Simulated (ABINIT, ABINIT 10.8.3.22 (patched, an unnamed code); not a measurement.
**Converging GW for BP (P6_3mc) in ABINIT**

What does each rung of G0W0 on BP (P6_3mc) cost, and what does it buy?

Program: ABINIT 10.8.3.22 (patched build). Level of theory: LDA and many-body steps on it, plane waves. Results are calculated unless marked as measured.

## Step 1: The structure

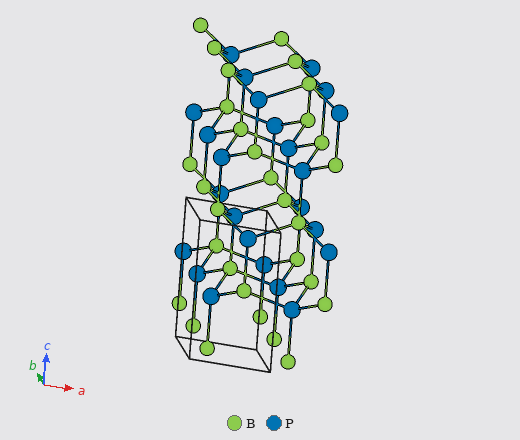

Start, viewed slightly off an axis; boron green, phosphorus blue. 2×3×2 cells are drawn. Some periodic images of atoms are drawn too.

The cell and positions are those that the Materials Project relaxed with its own functionals (PBE, PBE+U or r2SCAN), kept fixed. This is not the form that BP usually takes at ambient conditions.

## Step 2: Empty states on the mesh, 3×3×2 mesh, 123 bands

This step: ABINIT 10.8.3.22 (patched build); DFT, LDA, plane waves, norm-conserving pseudopotentials.

The sums over transitions need many empty states on a uniform mesh; this step solves for them.

Contents of run.abi:

```
acell 3*1.0 Angstrom
rprim 
  3.188315636131 0.000000000018 0.000000000000
  -1.594157818081 2.761162336164 0.000000000000
  0.000000000000 0.000000000000 5.290073530000
ntypat 2
znucl 5 15
natom 4
typat 1 1 2 2
xred 
  0.666666666667 0.333333333333 0.500407340000
  0.333333333333 0.666666666667 0.000407340000
  0.666666666667 0.333333333333 0.874592660000
  0.333333333333 0.666666666667 0.374592660000
pp_dirpath "pseudos"
pseudos "B.upf, P.upf"
ecut 34
ngkpt 3 3 2
nshiftk 1
shiftk 0 0 0
kptopt 1
chksymbreak 0
iscf -2
irdden 1
istwfk *1
nband 123
nbdbuf 10
tolwfr 1e-09
nstep 60
prtvol 0
indata_prefix "in"
outdata_prefix "out"
tmpdata_prefix "tmp"
```

The run is started by

```bash
$ abinit run.abi > log
```

Numbers of over 12 decimals in the logs are rounded to 6 here.

Log:

```text
.Version 10.8.3.22 of ABINIT. v10.8.2 released Aug 2026.

 Symmetries : space group P6_3 m c (#186); Bravais hP (primitive hexag.)
[... echo of the input left out ...]
== DATASET  1 ==================================================================
-   mpi_nproc: 1, omp_nthreads: -1 (-1 if OMP is not activated)

--- !DatasetInfo
iteration_state: {dtset: 1, }
dimensions: {natom: 4, nkpt: 6, mband: 123, nsppol: 1, nspinor: 1, nspden: 1, mpw: 2994, }
cutoff_energies: {ecut:  34.0, pawecutdg:  -1.0, }
[...]
3.23620    3.23620    3.24176    3.32329    3.32329    3.35372    3.35372    3.40668
   3.40668    3.42936    3.43548    3.44565    3.48049    3.48049    3.56261    3.57051
   3.57104    3.59598    3.60025
 prteigrs : prtvol=0 or 1, do not print more k-points.

== END DATASET(S) ==============================================================
================================================================================

 -outvars: echo values of variables after computation  --------
            nband         123
             nkpt           6
          spgroup         186
 [... the other variables as echoed above ...]

 Calculation completed.
```

Run time: 50 s. Hardware: 1 MPI rank of Intel Xeon 6975P-C (Granite Rapids), shared host; peak memory 0.1 GiB.

Numbers from this step:

| Quantity | Value |
| --- | --- |
| gap | 0.9249 eV |
| k of the valence top | 0, 0, 0 |
| k of the conduction bottom | 0.3333, 0.3333, 0 |
| least direct gap | 2.730 eV |
| k points computed | 6 |
| lowest point of the top converged band, above the valence top | 79.1215 eV |

On this mesh the gap is 0.925 eV.

The density comes from a self-consistent run that is not shown.

## Step 3: Screening, 3×3×2 mesh, 21 bands, screening to 62.6 eV

The RPA dielectric matrix is built and inverted for each q.

This step: RPA screening on LDA, plane waves, norm-conserving pseudopotentials.

Changes to run.abi since step 2:

```diff
@@ -22,10 +22,11 @@
 chksymbreak 0
-iscf -2
-irdden 1
 istwfk *1
-nband 123
-nbdbuf 10
-tolwfr 1e-09
-nstep 60
-prtvol 0
+occopt 1
+irdwfk 1
+optdriver 3
+nband 21
+ecuteps 2.3
+inclvkb 2
+awtr 1
+symchi 1
 indata_prefix "in"
```

The run is started by

```bash
$ abinit run.abi > log
```

Log:

```text
.Version 10.8.3.22 of ABINIT. v10.8.2 released Aug 2026.

 Symmetries : space group P6_3 m c (#186); Bravais hP (primitive hexag.)
[... echo of the input left out ...]
== DATASET  1 ==================================================================
-   mpi_nproc: 1, omp_nthreads: -1 (-1 if OMP is not activated)

--- !DatasetInfo
iteration_state: {dtset: 1, }
dimensions: {natom: 4, nkpt: 6, mband: 21, nsppol: 1, nspinor: 1, nspden: 1, mpw: 2994, }
cutoff_energies: {ecut:  34.0, pawecutdg:  -1.0, }
electrons: {nelect:   1.60000000E+01, charge:   0.00000000E+00, occopt:   1.00000000E+00, tsmear:   1.00000000E-02, }

 SCREENING: Calculation of the susceptibility and dielectric matrices

 Based on a program developped by R.W. Godby, V. Olevano, G. Onida, and L. Reining.
 Incorporated in ABINIT by V. Olevano, G.-M. Rignanese, and M. Torrent.
.Using double precision arithmetic ; gwpc =  8

[... cell and pseudopotentials left out ...]
--------------------------------------------------------------------------------

 ==== K-mesh for the wavefunctions ====
 Number of points in the irreducible wedge :     6
[... list of points left out ...]
 Together with 12 symmetry operations and time-reversal symmetry
 yields    18 points in the full Brillouin Zone.

 ==== Q-mesh for the screening function ====
 Number of points in the irreducible wedge :     6
[... list of points left out ...]
 Together with 12 symmetry operations and time-reversal symmetry
 yields    18 points in the full Brillouin Zone.

 setmesh: FFT mesh size selected  =    18x   18x   36
          total number of points  =        11664

 vcoul_init : cutoff-mode = AUXILIARY_FUNCTION
 q-points for optical limit:   1
     1)      0.000010    0.000020    0.000030

- screening: taking advantage of time-reversal symmetry
- Maximum band index for partially occupied states nbvw = 8
- Remaining bands to be divided among processors   nbcw = 13
- Number of bands treated by each node ~13

 Number of electrons calculated from density =   16.0000; Expected =   16.0000
 average of density, n =  0.050911
 r_s =    1.6738
 omega_plasma =   21.7651 [eV]

 calculating chi0 at frequencies [eV] :
  1    0.000000E+00    0.000000E+00
  2    0.000000E+00    2.176506E+01

--------------------------------------------------------------------------------
  q-point number  1        q = ( 0.000000, 0.000000, 0.000000) [r.l.u.]
--------------------------------------------------------------------------------
[... chi0 elements left out ...]
 For q-point:  0.000010 0.000020 0.000030
  dielectric constant =  13.2864
  dielectric constant without local fields =  14.2481

  Average fulfillment of the sum rule on Im[epsilon] for q-point    1 :     37.61  [%]
[... wings left out ...]
  q-point number  2        q = ( 0.333333, 0.000000, 0.000000) [r.l.u.]
--------------------------------------------------------------------------------
[... chi0 elements left out ...]
  Average fulfillment of the sum rule on Im[epsilon] for q-point    2 :     51.47  [%]

 [... 4 further q-points ...]
```

Run time: 3.2 s. Hardware: 1 MPI rank; peak memory 0.11 GiB.

This step gave:

| Property | Result |
| --- | --- |
| ε∞ with local fields, on this mesh, along the program's q direction | 13.29 |
| the same without local fields | 14.25 |
| plasma frequency | 21.77 eV |
| plane waves in the screening matrix | 43 |

Local fields lower ε∞ by 7 %. On a Γ-centred mesh this coarse the value itself is usually too large, while a short band sum pulls it down.

## Step 4: 21 bands, 62.6 eV

The self-energy is evaluated for the states that the input lists, and the levels follow from it, in one-shot runs by the linearised quasiparticle equation.

This step: G0W0 on LDA, plane waves, norm-conserving pseudopotentials.

Changes to run.abi since step 3:

```diff
@@ -25,8 +25,17 @@
 irdwfk 1
-optdriver 3
+optdriver 4
 nband 21
+gwcalctyp 0
+ecutsigx 34
+symsigma 1
+nkptgw 2
+kptgw 
+  0.0000000000 0.0000000000 0.0000000000
+  0.3333333333 0.3333333333 0.0000000000
+bdgw 
+  7 10
+  6 11
 ecuteps 2.3
-inclvkb 2
-awtr 1
-symchi 1
+irdscr 1
+ppmodel 1
 indata_prefix "in"
```

The run is started by

```bash
$ abinit run.abi > log
```

Log:

```text
.Version 10.8.3.22 of ABINIT. v10.8.2 released Aug 2026.

 Symmetries : space group P6_3 m c (#186); Bravais hP (primitive hexag.)
[... echo of the input left out ...]
== DATASET  1 ==================================================================
-   mpi_nproc: 1, omp_nthreads: -1 (-1 if OMP is not activated)

--- !DatasetInfo
iteration_state: {dtset: 1, }
dimensions: {natom: 4, nkpt: 6, mband: 21, nsppol: 1, nspinor: 1, nspden: 1, mpw: 2994, }
cutoff_energies: {ecut:  34.0, pawecutdg:  -1.0, }
electrons: {nelect:   1.60000000E+01, charge:   0.00000000E+00, occopt:   1.00000000E+00, tsmear:   1.00000000E-02, }

 SIGMA: Calculation of the GW corrections

 Based on a program developped by R.W. Godby, V. Olevano, G. Onida, and L. Reining.
 Incorporated in ABINIT by V. Olevano, G.-M. Rignanese, and M. Torrent.
.Using double precision arithmetic ; gwpc =  8

[... cell and pseudopotentials left out ...]
--------------------------------------------------------------------------------

 ==== K-mesh for the wavefunctions ====
 Number of points in the irreducible wedge :     6
[... list of points left out ...]
 Together with 12 symmetry operations and time-reversal symmetry
 yields    18 points in the full Brillouin Zone.

 ==== Q-mesh for screening function ====
 Number of points in the irreducible wedge :     6
[... list of points left out ...]
 Together with 12 symmetry operations and time-reversal symmetry
 yields    18 points in the full Brillouin Zone.

 vcoul_init : cutoff-mode = AUXILIARY_FUNCTION
 q-points for optical limit:   1
     1)      0.000010    0.000020    0.000030
 setmesh: FFT mesh size selected  =    27x   27x   54
          total number of points  =        39366

 Number of electrons calculated from density =   16.0000; Expected =   16.0000
 average of density, n =  0.050911
 r_s =    1.6738
 omega_plasma =   21.7651 [eV]

 === KS Band Gaps ===
  >>>> For spin  1
   Minimum direct gap =   2.7295 [eV], located at k-point      :   0.0000  0.0000  0.0000
   Fundamental gap    =   0.9250 [eV], Top of valence bands at :   0.0000  0.0000  0.0000
                                       Bottom of conduction at :   0.3333  0.3333  0.0000
 SIGMA fundamental parameters:
 PLASMON POLE MODEL  1
 number of plane-waves for SigmaX                 2973
 number of plane-waves for SigmaC and W             43
 number of plane-waves for wavefunctions          2973
 number of bands                                    21
 number of independent spin polarizations            1
 number of spinorial components                      1
 number of k-points in IBZ                           6
 number of q-points in IBZ                           6
 number of symmetry operations                      12
 number of k-points in BZ                           18
 number of q-points in BZ                           18
 number of frequencies for dSigma/dE                 9
 frequency step for dSigma/dE [eV]                0.25
 number of omega for Sigma on real axis              0
 max omega for Sigma on real axis  [eV]           0.00
 zcut for avoiding poles [eV]                     0.10

 EPSILON^-1 parameters (SCR file):
 dimension of the eps^-1 matrix on file             43
 dimension of the eps^-1 matrix used                43
 number of plane-waves for wavefunctions          2973
 number of bands                                    21
 number of q-points in IBZ                           6
 number of frequencies                               2
 number of real frequencies                          1
 number of imag frequencies                          1

 matrix elements of self-energy operator (all in [eV])

 Perturbative Calculation

--- !SelfEnergy_ee
iteration_state: {dtset: 1, }
kpoint     : [   0.000,    0.000,    0.000, ]
spin       : 1
KS_gap     :    2.730
QP_gap     :    3.600
Delta_QP_KS:    0.871
data: !SigmaeeData |
     Band     E0 <VxcDFT>   SigX SigC(E0)      Z dSigC/dE  Sig(E)    E-E0       E
        7   7.603 -13.385 -15.355   2.950   0.812  -0.231 -12.589   0.796   8.399
        8   7.603 -13.385 -15.355   2.950   0.812  -0.231 -12.589   0.796   8.399
        9  10.332 -11.841  -6.800  -3.003   0.818  -0.223 -10.174   1.666  11.999
       10  10.332 -11.841  -6.800  -3.003   0.818  -0.223 -10.174   1.666  11.999

--- !SelfEnergy_ee
iteration_state: {dtset: 1, }
kpoint     : [   0.333,    0.333,    0.000, ]
spin       : 1
KS_gap     :    5.738
QP_gap     :    6.784
Delta_QP_KS:    1.045
data: !SigmaeeData |
     Band     E0 <VxcDFT>   SigX SigC(E0)      Z dSigC/dE  Sig(E)    E-E0       E
        6   2.580 -12.132 -15.354   3.678   0.784  -0.275 -11.775   0.358   2.937
        7   2.580 -12.132 -15.354   3.678   0.784  -0.275 -11.775   0.358   2.937
        8   2.790 -12.129 -15.324   3.638   0.786  -0.273 -11.781   0.348   3.138
        9   8.528 -10.277  -5.701  -2.897   0.830  -0.205  -8.884   1.393   9.921
       10  14.875 -12.471  -5.829  -3.985   0.794  -0.259 -10.361   2.110  16.985
       11  14.875 -12.471  -5.829  -3.985   0.794  -0.259 -10.361   2.110  16.985

== END DATASET(S) ==============================================================
================================================================================

 -outvars: echo values of variables after computation  --------
           etotal      0.0000000000E+00
            nband          21
             nkpt           6
          spgroup         186
 [... the other variables as echoed above ...]

 Calculation completed.
```

Elapsed: 2.9 s, on 1 MPI rank; peak memory 0.11 GiB.

This step gave:

```
G0W0 gap on the points computed              : 1.522 eV
starting gap on the mesh                     : 0.9249 eV
k of the valence top                         : 0, 0, 0
k of the conduction bottom                   : 0.3333, 0.3333, 0
Z at the valence top                         : 0.812
Z at the conduction bottom                   : 0.83
least direct G0W0 gap on the computed points : 3.600 eV
```

The gap on the mesh goes from 0.92 eV to 1.52 eV, a correction of +0.60 eV.

## Step 5: Screening, 3×3×2 mesh, 51 bands, screening to 114.3 eV

This step: RPA screening on LDA, plane waves, norm-conserving pseudopotentials.

Changes to run.abi since step 4:

```diff
@@ -25,17 +25,8 @@
 irdwfk 1
-optdriver 4
-nband 21
-gwcalctyp 0
-ecutsigx 34
-symsigma 1
-nkptgw 2
-kptgw 
-  0.0000000000 0.0000000000 0.0000000000
-  0.3333333333 0.3333333333 0.0000000000
-bdgw 
-  7 10
-  6 11
-ecuteps 2.3
-irdscr 1
-ppmodel 1
+optdriver 3
+nband 51
+ecuteps 4.2
+inclvkb 2
+awtr 1
+symchi 1
 indata_prefix "in"
```

The run is started by

```bash
$ abinit run.abi > log
```

Log:

```text
.Version 10.8.3.22 of ABINIT. v10.8.2 released Aug 2026.

 Symmetries : space group P6_3 m c (#186); Bravais hP (primitive hexag.)
[... echo of the input left out ...]
== DATASET  1 ==================================================================
-   mpi_nproc: 1, omp_nthreads: -1 (-1 if OMP is not activated)

--- !DatasetInfo
iteration_state: {dtset: 1, }
dimensions: {natom: 4, nkpt: 6, mband: 51, nsppol: 1, nspinor: 1, nspden: 1, mpw: 2994, }
cutoff_energies: {ecut:  34.0, pawecutdg:  -1.0, }
electrons: {nelect:   1.60000000E+01, charge:   0.00000000E+00, occopt:   1.00000000E+00, tsmear:   1.00000000E-02, }

 SCREENING: Calculation of the susceptibility and dielectric matrices

 Based on a program developped by R.W. Godby, V. Olevano, G. Onida, and L. Reining.
 Incorporated in ABINIT by V. Olevano, G.-M. Rignanese, and M. Torrent.
.Using double precision arithmetic ; gwpc =  8

[... cell and pseudopotentials left out ...]
--------------------------------------------------------------------------------

 ==== K-mesh for the wavefunctions ====
 Number of points in the irreducible wedge :     6
[... list of points left out ...]
 Together with 12 symmetry operations and time-reversal symmetry
 yields    18 points in the full Brillouin Zone.

 ==== Q-mesh for the screening function ====
 Number of points in the irreducible wedge :     6
[... list of points left out ...]
 Together with 12 symmetry operations and time-reversal symmetry
 yields    18 points in the full Brillouin Zone.

 setmesh: FFT mesh size selected  =    20x   20x   36
          total number of points  =        14400

 vcoul_init : cutoff-mode = AUXILIARY_FUNCTION
 q-points for optical limit:   1
     1)      0.000010    0.000020    0.000030

- screening: taking advantage of time-reversal symmetry
- Maximum band index for partially occupied states nbvw = 8
- Remaining bands to be divided among processors   nbcw = 43
- Number of bands treated by each node ~43

 Number of electrons calculated from density =   16.0000; Expected =   16.0000
 average of density, n =  0.050911
 r_s =    1.6738
 omega_plasma =   21.7651 [eV]

 calculating chi0 at frequencies [eV] :
  1    0.000000E+00    0.000000E+00
  2    0.000000E+00    2.176506E+01

--------------------------------------------------------------------------------
  q-point number  1        q = ( 0.000000, 0.000000, 0.000000) [r.l.u.]
--------------------------------------------------------------------------------
[... chi0 elements left out ...]
 For q-point:  0.000010 0.000020 0.000030
  dielectric constant =  12.9209
  dielectric constant without local fields =  14.2833

  Average fulfillment of the sum rule on Im[epsilon] for q-point    1 :     65.77  [%]
[... wings left out ...]
  q-point number  2        q = ( 0.333333, 0.000000, 0.000000) [r.l.u.]
--------------------------------------------------------------------------------
[... chi0 elements left out ...]
  Average fulfillment of the sum rule on Im[epsilon] for q-point    2 :     73.97  [%]

 [... 4 further q-points ...]
```

Elapsed: 7.6 s, on 1 MPI rank; peak memory 0.15 GiB.

Numbers from this step:

```
ε∞ with local fields, on this mesh, along the program's q direction : 12.92
the same without local fields                                       : 14.28
plasma frequency                                                    : 21.77 eV
plane waves in the screening matrix                                 : 135
```

(Part 1 of 2 ends here.)

[Paths, hosts, dates, memory and timing lines, banners, echoed tables and standing remarks are left out of the program output.]

[Logs are printed without paths, hosts, clocks, repeated set-up lines and the standing remarks that a program may print on its own settings, such as how far it seeks lower states.]

[Runs of the session that timed out or met a known fault of the program may be left out.]

[Hosts, paths, dates, database ids (printed as entryN), source tags and the programs' standing remarks are cut or masked in the printed files.]

[G0W0 gaps are taken among the corrected bands and points alone; a level outside them can change the order at an edge.]

[Where the unnamed code stands beside ABINIT at settings called matched, ABINIT's density can come from a denser mesh and the files from another edition; pairs whose starting gaps differed by over 0.03 eV were left out, so agreement reads better than it is.]
